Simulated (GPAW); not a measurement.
# Core-hole calculation of the O K edge in LiMnO2 (C2/m)

What does one-electron theory with a core hole give for the O K edge of LiMnO2 (C2/m)?

Method: X-ray absorption from dipole matrix elements to empty bands, plane-wave PAW LDA+U, in GPAW 26.7.0.

**1. Starting point**

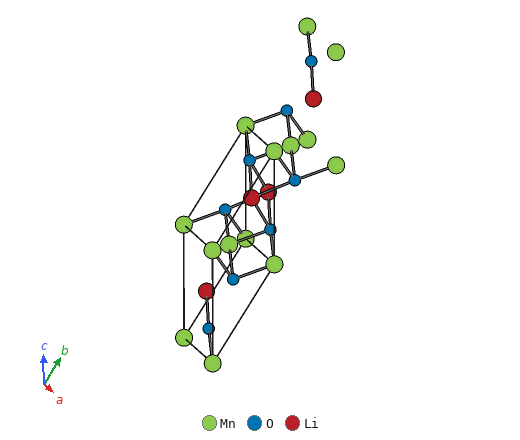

The starting structure, seen slightly off an axis (manganese green, oxygen blue, lithium red). 1×2×1 cells are drawn. Bonds to atoms that aren't drawn are left out. Some periodic images of atoms are drawn too.

**2. Ground state of the crystal**

The ground state comes first: it tells whether the system has a gap, which decides how the excited electron is treated.

scf.py

```python
import numpy as np
from ase import Atoms
from ase.parallel import parprint, paropen
from gpaw import GPAW, PW, FermiDirac, Mixer, MixerDif, setup_paths
from gpaw.test import gen
setup_paths.insert(0, '.')
gen('O', name='nch1s', xcname='LDA', corehole=(1, 0, 0), write_xml=True)
from gpaw.mpi import world
world.barrier()

atoms = Atoms('Mn2O4Li2',
    cell=[[5.4407413, 0, 0],
     [0.35268205, 1.40493724, 4.80625565],
     [0.35268205, -1.40493724, 4.80625565]],
    scaled_positions=[[0, 0, 0],
     [0.5, 0.5, 0.5],
     [0.89051023, 0.38311731, 0.38311731],
     [0.39051023, 0.88311731, 0.88311731],
     [0.60948977, 0.11688269, 0.11688269],
     [0.10948977, 0.61688269, 0.61688269],
     [0.25, 0.25, 0.25],
     [0.75, 0.75, 0.75]],
    magmoms=[4.0, -4.0, 0.0, 0.0, 0.0, 0.0, 0.0, 0.0],
    pbc=True)
atoms.calc = calc = GPAW(legacy_gpaw=True, mode=PW(500), xc='LDA', setups={'Mn': ':d,4', 2: 'nch1s'},
    kpts={'size': (4, 8, 8), 'gamma': True}, occupations=FermiDirac(0.05),
    charge=0, mixer=MixerDif(0.05, 8, 50), maxiter=150,
    convergence={'density': 0.0001}, txt='scf.txt')
energy = atoms.get_potential_energy() + calc.get_reference_energy()
ef = calc.get_fermi_level()
out = dict(energy=energy, fermi=ef, forces=atoms.get_forces().tolist(), magmoms=atoms.get_magnetic_moments().tolist())
parprint(f'all-electron energy {energy:.4f} eV, Fermi level {ef:.4f} eV')
ev = np.array([[calc.get_eigenvalues(k, s) for k in range(len(calc.get_ibz_k_points()))] for s in range(calc.get_number_of_spins())])
out['homo'], out['lumo'], out['counts'] = ev[ev < ef].max(), ev[ev > ef].min(), sorted(set((ev < ef).sum((0, 2)).tolist()))
out['filled'] = (ev[:, 0] < ef).sum(1).tolist()
import json
with paropen('out.json', 'w') as f:
    json.dump(out, f)
```

The run is started by

```bash
$ OMP_NUM_THREADS=1 mpirun -n 4 gpaw python scf.py
```

Numbers of over 12 decimals in the logs are rounded to 6 here.

The program printed:

```text
Input parameters:
  convergence: {density: 0.0001}
  kpts: {gamma: True,
         size: (4, 8, 8)}
  maxiter: 150
  mixer: {backend: pulay,
          beta: 0.05,
          method: difference,
          nmaxold: 8,
          weight: 50}
  mode: {ecut: 500.0,
         name: pw}
  occupations: {fixmagmom: False,
                name: fermi-dirac,
                width: 0.05}
  setups: {2: nch1s,
           Mn: :d,4}

Initialize ...

[... PAW data sets ...]

Reference energy: -71421.793813  # eV

Spin-polarized calculation.
Initial magnetic moment: 0.000000

[... convergence settings ...]
Symmetries present (total): 2
  [... symmetry matrices ...]

256 k-points: 4 x 8 x 8 Monkhorst-Pack grid + [1/8,1/16,1/16]
78 k-points in the irreducible part of the Brillouin zone
       k-points in crystal coordinates                weights
   0:     0.00000000    0.00000000    0.00000000          1/256
   1:     0.00000000    0.12500000   -0.12500000          2/256
   2:     0.00000000    0.12500000    0.00000000          4/256
   3:     0.00000000    0.12500000    0.12500000          2/256
   4:     0.00000000    0.25000000   -0.25000000          2/256
   5:     0.00000000    0.25000000   -0.12500000          4/256
   6:     0.00000000    0.25000000    0.00000000          4/256
   7:     0.00000000    0.25000000    0.12500000          4/256
   8:     0.00000000    0.25000000    0.25000000          2/256
   9:     0.00000000    0.37500000   -0.37500000          2/256
          ...
  77:     0.50000000    0.50000000    0.50000000          1/256

Wave functions: Plane wave expansion
  Cutoff energy: 500.000 eV
  Number of coefficients (min, max): 1846, 1882
  Pulay-stress correction: 0.000000 eV/Ang^3 (de/decut=0.000000)
  Using FFTW library
  Wavefunction extrapolation:
    Improved wavefunction reuse through dual PAW basis

Occupation numbers: Fermi-Dirac:
  width: 0.0500  # eV

Eigensolver
   Davidson(niter=2)

Densities:
  Coarse grid: 30*27*27 grid
  Fine grid: 60*54*54 grid
  Total Charge: 0.000000

Density mixing:
  Method: difference
  Backend: pulay
  Linear mixing parameter: 0.05
  old densities: 8
  Width of damping distribution: 1.1
  Damping of long wavelength oscillations: 50

[... Hamiltonian set-up ...]
Number of atoms: 8
Number of atomic orbitals: 50
Number of bands in calculation: 38
Number of valence electrons: 56
Bands to converge: occupied

... initialized

Initializing position-dependent things.

Density initialized from atomic densities
Creating initial wave functions:
  38 bands from LCAO basis set

             O

                  Li
         O

              Mn
                   O

           Li
               O

       Mn

Atomic positions and initial magnetic moments

Positions:
   0 Mn     0.000000    0.000000    0.000000    ( 0.0000,  0.0000,  4.0000)
   1 Mn     3.073053    0.000000    4.806256    ( 0.0000,  0.0000, -4.0000)
   2 O      5.115273    0.000000    3.682719    ( 0.0000,  0.0000,  0.0000)
   3 O      2.747584   -0.000000    8.488975    ( 0.0000,  0.0000,  0.0000)
   4 O      3.398521   -0.000000    1.123536    ( 0.0000,  0.0000,  0.0000)
   5 O      1.030832    0.000000    5.929792    ( 0.0000,  0.0000,  0.0000)
   6 Li     1.536526    0.000000    2.403128    ( 0.0000,  0.0000,  0.0000)
   7 Li     4.609579    0.000000    7.209383    ( 0.0000,  0.0000,  0.0000)

Unit cell:
           periodic     x           y           z      points  spacing
  1. axis:    yes    5.440741    0.000000    0.000000    30     0.1809
  2. axis:    yes    0.352682    1.404937    4.806256    27     0.0999
  3. axis:    yes    0.352682   -1.404937    4.806256    27     0.0999

  Lengths:   5.440741   5.019793   5.019793
  Angles:   32.506025  85.971178  85.971178

Effective grid spacing dv^(1/3) = 0.1498

iter:   1   -62.234177                   +0.0000
iter:   2   -62.089848   -0.79  -1.06    +0.0000
iter:   3   -59.543963   -0.55  -1.11    +0.0000
iter:   4   -59.550801   -2.04  -1.43    +0.0000
iter:   5   -61.847464   -0.97  -1.43    +0.0000
iter:   6   -59.488947   -0.89  -1.37    +0.0000
iter:   7   -59.499270   -2.06  -2.00    +0.0000
iter:   8   -59.501519c  -1.97  -2.00    +0.0000
iter:   9   -59.436192   -2.67  -2.20    +0.0000
iter:  10   -59.436607   -3.96  -3.04    +0.0000
iter:  11   -59.436395c  -4.54  -3.10    -0.0000
iter:  12   -59.436564c  -5.08  -3.58    -0.0000
iter:  13   -59.436572c  -5.11  -3.55    -0.0000
iter:  14   -59.436526c  -5.82  -3.53    -0.0000
iter:  15   -59.436532c  -6.45  -4.49c   -0.0000
iter:  16   -59.436528c  -7.34  -4.34c   -0.0000
iter:  17   -59.436528c  -7.52c -4.69c   +0.0000

Converged after 17 iterations.

Dipole moment: (0.000000, 0.000000, -0.000000) |e|*Ang

Total magnetic moment: (0.000000, 0.000000, 0.000000)
Local magnetic moments:
   0 Mn ( 0.000000,  0.000000,  3.714710)
   1 Mn ( 0.000000,  0.000000, -3.714710)
   2 O  ( 0.000000,  0.000000, -0.033400)
   3 O  ( 0.000000,  0.000000,  0.033401)
   4 O  ( 0.000000,  0.000000,  0.033401)
   5 O  ( 0.000000,  0.000000, -0.033400)
   6 Li ( 0.000000,  0.000000,  0.000000)
   7 Li ( 0.000000,  0.000000,  0.000000)

Energy contributions relative to reference atoms: (reference = -71421.793813)

Kinetic:        +57.901042
Potential:      -53.403467
External:        +0.000000
XC:             -64.065784
Entropy (-ST):   -0.000000
Local:           +0.131681
SIC:             +0.000000
--------------------------
Free energy:    -59.436528
Extrapolated:   -59.436528

Spin contamination: 4.008513 electrons
Showing only first 2 kpts
                      Up                     Down
 Kpt  Band  Eigenvalues  Occupancy  Eigenvalues  Occupancy
  0    26      3.60749    1.00000      3.60749    1.00000
  0    27      4.47418    1.00000      4.47432    1.00000
  0    28      7.46153    0.00000      7.46162    0.00000
  0    29      7.93561    0.00000      7.93534    0.00000

  1    26      3.74046    1.00000      3.74045    1.00000
  1    27      4.22918    1.00000      4.22935    1.00000
  1    28      6.99494    0.00000      6.99511    0.00000
  1    29      8.76130    0.00000      8.76102    0.00000

Fermi level: 5.70476

Gap: 2.093 eV
Transition (v -> c):
  (s=1, k=20, n=27, [0.00, 0.50, 0.50]) -> (s=0, k=9, n=28, [0.00, 0.38, -0.38])
Direct/indirect transitions are different
Direct gap: 2.349 eV
Transition at: (s=1->0, k=9, n=27, [0.00, 0.38, -0.38])

Forces in eV/Ang:
  0 Mn    0.00000    0.00000    0.00000
  1 Mn    0.00000    0.00000    0.00000
  2 O    -0.01566    0.00000    0.17503
  3 O    -0.01556    0.00000    0.17510
  4 O     0.01556    0.00000   -0.17510
  5 O     0.01566    0.00000   -0.17503
  6 Li   -0.00001    0.00000   -0.00003
  7 Li    0.00001    0.00000    0.00003
Scalar-relativistic atomic LDA calculation for O (Oxygen, Z=8)
Core hole in 1s state (1s occupation: 2.0)
300 radial gridpoints.
|------------------------------------------------|
|------------------------------------------------|
[... the atom generator's iteration count ...]

Energy contributions:
-------------------------
Kinetic:      +74.266897
XC:            -7.772280
Potential:   -141.018865
-------------------------
Total:        -74.524248

state      eigenvalue         ekin         rmax
-----------------------------------------------
1s^2.0 :   -18.772897    28.821965        0.130
2s^2.0 :    -0.872866     3.204810        0.874
2p^4.0 :    -0.337925     2.553337        0.813
-----------------------------------------------
(units: Bohr and Hartree)

Generating PAW setup
Kinetic energy of the core from tauc = 57.689706
Cutoffs:
rc(s)=1.300
rc(p)=1.130
rc(d)=1.170
rc(vbar)=1.300
rc(comp)=1.260
rc(nct)=1.300

Kinetic energy of the core states: 57.643930
Charge: 0.0
Core electrons: 2.0
Valence electrons: 6.0
Pseudo-core charge: 0.000776
Shape function alpha=6.299
Pseudo-electron charge 5.666261
state    eigenvalue         norm
--------------------------------
2s(2) :    -0.872866     1.079797
*s    :     0.127134
2p(4) :    -0.337925     0.876472
*p    :     0.662075
*d    :     0.000000
--------------------------------

Diagonalizing with gridspacing h=0.050

state   all-electron     PAW
-------------------------------
2s:      -0.872866    -0.873954
2p:      -0.337925    -0.341740
*d:                    0.050276
*f:                    0.077289
-------------------------------
all-electron energy -71481.2303 eV, Fermi level 5.7048 eV
```

Run time: 3.4 min. Hardware: 4 MPI ranks of Arm Neoverse N1, shared host; peak memory 0.37 GiB.

The mesh shows a gap of 2.09 eV, so the hole is first treated in a charged cell, without the excited electron.

Site moments (μB): 3.71, -3.71, -0.03, 0.03, 0.03, -0.03, 0.00, 0.00.

**3. Spectrum without a core hole, O atom 3**

Without a hole the spectrum is the empty density of states of the right symmetry on the absorber, weighted by matrix elements. It needs only the small cell and serves as the baseline. The data set with a hole of occupation 0 only carries the core orbital.

The absorber has 2 Mn at 1.92 Å, 2 Li at 2.09 Å, 1 Li at 2.26 Å and 1 Mn at 2.33 Å (distorted octahedral, site symmetry m).

xas.py

```python
import numpy as np
from ase import Atoms
from ase.parallel import parprint, paropen
from gpaw import GPAW, PW, FermiDirac, Mixer, MixerDif, setup_paths
from gpaw.test import gen
setup_paths.insert(0, '.')
gen('O', name='nch1s', xcname='LDA', corehole=(1, 0, 0), write_xml=True)
from gpaw.mpi import world
world.barrier()

atoms = Atoms('Mn2O4Li2',
    cell=[[5.4407413, 0, 0],
     [0.35268205, 1.40493724, 4.80625565],
     [0.35268205, -1.40493724, 4.80625565]],
    scaled_positions=[[0, 0, 0],
     [0.5, 0.5, 0.5],
     [0.89051023, 0.38311731, 0.38311731],
     [0.39051023, 0.88311731, 0.88311731],
     [0.60948977, 0.11688269, 0.11688269],
     [0.10948977, 0.61688269, 0.61688269],
     [0.25, 0.25, 0.25],
     [0.75, 0.75, 0.75]],
    magmoms=[4.0, -4.0, 0.0, 0.0, 0.0, 0.0, 0.0, 0.0],
    pbc=True)
atoms.calc = calc = GPAW(legacy_gpaw=True, mode=PW(500), xc='LDA', setups={'Mn': ':d,4', 2: 'nch1s'},
    kpts={'size': (4, 8, 8), 'gamma': True}, occupations=FermiDirac(0.02),
    charge=0, mixer=MixerDif(0.05, 8, 50), maxiter=150,
    convergence={'density': 0.0001}, txt='scf.txt')
energy = atoms.get_potential_energy() + calc.get_reference_energy()
ef = calc.get_fermi_level()
out = dict(energy=energy, fermi=ef, forces=atoms.get_forces().tolist(), magmoms=atoms.get_magnetic_moments().tolist())
parprint(f'all-electron energy {energy:.4f} eV, Fermi level {ef:.4f} eV')
ev = np.array([[calc.get_eigenvalues(k, s) for k in range(len(calc.get_ibz_k_points()))] for s in range(calc.get_number_of_spins())])
out['homo'], out['lumo'], out['counts'] = ev[ev < ef].max(), ev[ev > ef].min(), sorted(set((ev < ef).sum((0, 2)).tolist()))
out['filled'] = (ev[:, 0] < ef).sum(1).tolist()

from ase.units import Ha
from gpaw.xas import dipole_matrix_elements
nb = int(calc.get_number_of_electrons() / 2) + 57
top, nb = nb, nb + 8 + nb // 12
nscf = calc.fixed_density(kpts={'size': (3, 6, 6), 'gamma': True}, nbands=nb,
    convergence={'bands': top, 'eigenstates': 1e-5}, maxiter=60, txt='nscf.txt')
cell = atoms.cell.array
ops = [cell.T @ U.T @ np.linalg.inv(cell.T) for U in nscf.wfs.kd.symmetry.op_scc]
filled = [28, 28]  # bands filled in the ground state, by spin
E = np.arange(-25, 34, 0.1)
fwhm = np.interp(E, [4, 25], [0.9, 3.5])
Y, X, zero, highest = 0, 0, 1e9, 1e9
for spin in range(nscf.get_number_of_spins()):
    wfs = nscf.wfs
    A = dipole_matrix_elements(wfs.setups[2])
    eps = np.zeros((wfs.kd.nibzkpts, nb))
    d = np.zeros((3, A.shape[1], wfs.kd.nibzkpts, nb), complex)
    for kpt in wfs.kpt_u:
        if kpt.s == spin and 2 in kpt.P_ani:
            eps[kpt.k] = kpt.eps_n * Ha
            d[:, :, kpt.k] = (kpt.weight * wfs.nspins / 2) ** 0.5 * np.inner(A, kpt.P_ani[2])
    world.sum(eps)
    world.sum(d)
    T = np.einsum('amkn,bmkn->abkn', d, d.conj()).real
    T = sum(np.einsum('ai,ijkn,bj->abkn', R, T, R) for R in ops) / len(ops)
    empty = np.ones_like(eps, bool) & (np.arange(nb) >= filled[spin])
    zero, highest = min(zero, eps[empty].min()), min(highest, eps[:, top - 1].min())
    lines = [(eps, T, empty)] if spin == 0 else lines + [(eps, T, empty)]
for eps, T, empty in lines:
    f = np.einsum('aakn->akn', T).reshape(3, -1)
    x = eps.ravel() - zero
    w = np.interp(x, E, fwhm) / 2.35482
    g = np.exp(-0.5 * ((E[:, None] - x) / w) ** 2) / (w * (2 * np.pi) ** 0.5)
    Y = Y + (f * empty.ravel()) @ g.T
    X = X + (f * ~empty.ravel()) @ g.T
out.update(E=E.round(2).tolist(), xas=Y.tolist(), xes=X.tolist(), zero=zero, valid=highest - zero, nk=len(eps), nb=nb)
for i in range(0, len(E), 10):
    parprint(f'{E[i]:7.2f}', *(f'{v:10.3e}' for v in Y[:, i]))
import json
with paropen('out.json', 'w') as f:
    json.dump(out, f)
```

The run is started by

```bash
$ OMP_NUM_THREADS=1 mpirun -n 4 gpaw python xas.py
```

The program printed:

```text
Input parameters:
  convergence: {density: 0.0001}
  kpts: {gamma: True,
         size: (4, 8, 8)}
  maxiter: 150
  mixer: {backend: pulay,
          beta: 0.05,
          method: difference,
          nmaxold: 8,
          weight: 50}
  mode: {ecut: 500.0,
         name: pw}
  occupations: {fixmagmom: False,
                name: fermi-dirac,
                width: 0.02}
  setups: {2: nch1s,
           Mn: :d,4}

[...]
2s:      -0.872866    -0.873954
2p:      -0.337925    -0.341740
*d:                    0.050276
*f:                    0.077289
-------------------------------
all-electron energy -71481.2303 eV, Fermi level 5.4614 eV
 -25.00 7.428e-252 4.887e-252 7.484e-252
 -24.00 4.192e-242 2.710e-242 4.205e-242
 -23.00 1.510e-232 9.586e-233 1.504e-232
 -22.00 3.475e-223 2.164e-223 3.424e-223
[...]
32.00  1.688e-04  1.976e-04  1.286e-04
  33.00  1.407e-04  1.667e-04  1.101e-04
[key lines of the parts left out:]
Converged after 17 iterations.
Dipole moment: (0.000000, 0.000000, -0.000000) |e|*Ang
Free energy:    -59.436528
Fermi level: 5.46144
```

The job ended after 5.5 min (4 MPI ranks; peak memory 0.53 GiB; 22 min of CPU time).

The O K spectrum, O atom 3, no core hole (energy from the lowest empty level; intensity scaled to a mean of 1 over the first 20 eV; polarised curves are means over the symmetry-equivalent atoms):

| E (eV) | isotropic | ε ∥ x | ε ∥ y | ε ∥ z |
| --- | --- | --- | --- | --- |
| -2.0 | 0.00 | 0.00 | 0.00 | 0.00 |
| -0.5 | 0.27 | 0.14 | 0.34 | 0.32 |
| 1.0 | 0.65 | 0.34 | 1.00 | 0.61 |
| 2.5 | 1.39 | 1.94 | 1.09 | 1.15 |
| 4.0 | 0.11 | 0.10 | 0.12 | 0.10 |
| 5.5 | 0.59 | 0.68 | 0.55 | 0.56 |
| 7.0 | 1.17 | 1.42 | 0.90 | 1.18 |
| 8.5 | 1.49 | 2.16 | 0.99 | 1.33 |
| 10.0 | 2.24 | 1.98 | 2.43 | 2.29 |
| 11.5 | 1.90 | 1.54 | 2.52 | 1.65 |
| 13.0 | 1.03 | 0.74 | 1.21 | 1.15 |
| 14.5 | 0.75 | 0.54 | 0.60 | 1.10 |
| 16.0 | 0.51 | 0.43 | 0.52 | 0.57 |
| 17.5 | 0.53 | 0.36 | 0.75 | 0.47 |
| 19.0 | 0.43 | 0.29 | 0.58 | 0.41 |
| 20.5 | 0.34 | 0.30 | 0.39 | 0.33 |
| 22.0 | 0.41 | 0.41 | 0.43 | 0.38 |
| 23.5 | 0.45 | 0.52 | 0.40 | 0.44 |
| 25.0 | 0.48 | 0.62 | 0.36 | 0.46 |
| 26.5 | 0.62 | 0.86 | 0.37 | 0.63 |
| 28.0 | 0.90 | 1.16 | 0.55 | 0.99 |
| 29.5 | 1.08 | 1.23 | 0.90 | 1.12 |
| 31.0 | 1.03 | 1.08 | 1.14 | 0.89 |

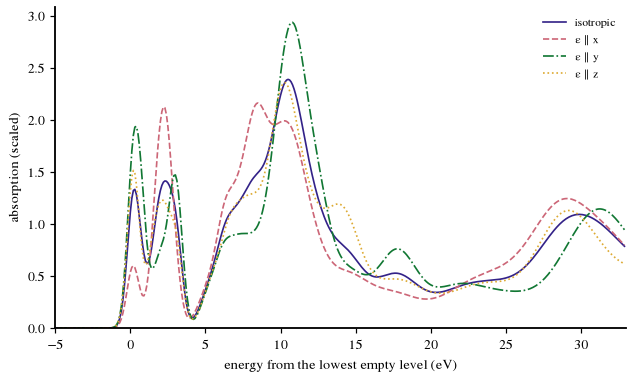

The O K edge, O atom 3, no core hole: main maxima at 0.3, 2.3 and 10.5 eV.

Main maxima below 24 eV (height): 0.3 eV (1.33), 2.3 eV (1.41) and 10.5 eV (2.39). A K edge sees empty p states; the first features are O p mixed into the empty d states of the Mn neighbours, and the broad ones above probably into the cations' higher empty bands.

The same matrix elements for filled bands give the O K emission of O atom 3 (ground-state approximation; energy from the lowest empty level, largest value 1):

| E (eV) | emission |
| --- | --- |
| -24.0 | 0.00 |
| -22.5 | 0.00 |
| -21.0 | 0.00 |
| -19.5 | 0.00 |
| -18.0 | 0.00 |
| -16.5 | 0.00 |
| -15.0 | 0.00 |
| -13.5 | 0.00 |
| -12.0 | 0.00 |
| -10.5 | 0.00 |
| -9.0 | 0.06 |
| -7.5 | 0.39 |
| -6.0 | 0.67 |
| -4.5 | 0.93 |
| -3.0 | 0.50 |
| -1.5 | 0.01 |
| 0.0 | 0.00 |
| 1.5 | 0.00 |
| 3.0 | 0.00 |

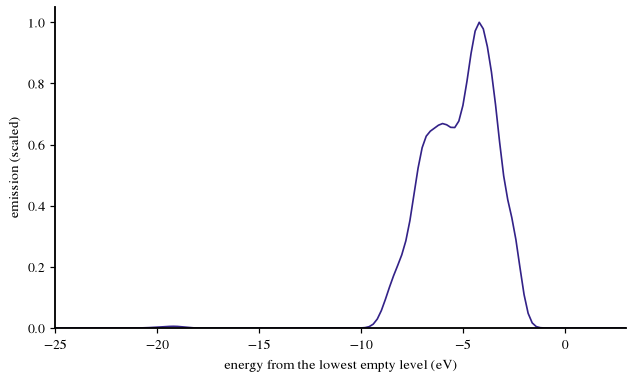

X-ray emission from the filled bands.

Emission maxima: -4.2 eV (1.00).

(Continued in part 2 of 3.)

[Banner, clock and machine lines of the logs are left out without a mark of their own.]

[Logs are printed without paths, hosts, clocks, repeated set-up lines and the standing remarks that a program may print on its own settings, such as how far it seeks lower states.]

[Hosts, paths, dates, database ids (printed as entryN), source tags and the programs' standing remarks are cut or masked in the printed files.]

[Lists of maxima count a maximum above −3 eV only where it reaches 4 % of the highest in the window and stands out from its surroundings by 2 % of it (1.5 % where it reaches 55 %); shoulders and weaker maxima are passed over, and of the rest the first, up to two pre-edge ones and the few strongest are named.]
